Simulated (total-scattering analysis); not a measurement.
# Heating corundum-type Fe₂O₃: what happens to the pair distribution function

720 atoms of corundum-type Fe₂O₃ were heated step by step at zero pressure. The method: classical molecular dynamics, Morse and Coulomb pair potential with partial charges (Pedone, Malavasi, Menziani, Cormack and Segre, J. Phys. Chem. B 110, 11780 (2006)). On the left stands the X-ray G(r) at three temperatures, each an average over 5.2 ps, on the right the mean square displacement along one direction.

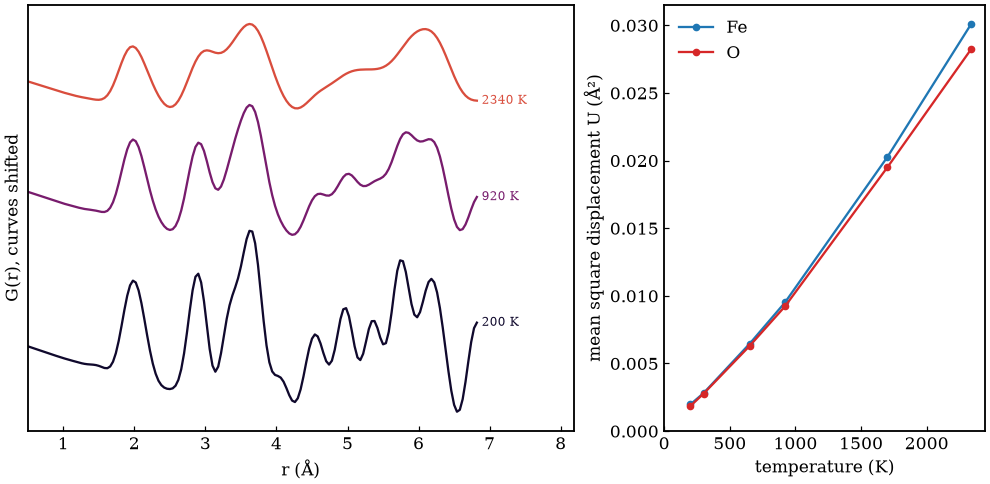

The peaks of G(r) are the distances between atoms; small ripples between them can come from the limited range of Q. Heating makes them wider and lower, since every atom swings further: U of O grows from 0.0019 Å² at 200 K to 0.028 Å² at 2340 K. Over that range T rises 11.7-fold and U 15.2-fold, more than in proportion, since the vibrations aren't quite harmonic. The motion is classical, so U goes to zero with the temperature; real atoms keep their zero-point motion. None of the runs shown melted in its few picoseconds. A small perfect crystal without a surface can be heated well beyond its melting point before it melts.

Unless a measurement is named, the values are calculated.

Run time: 4 min on 1 thread of Arm Neoverse V1, shared host (LAMMPS, dynamics of 58027 steps in all, Fe2O3, 720 atoms).
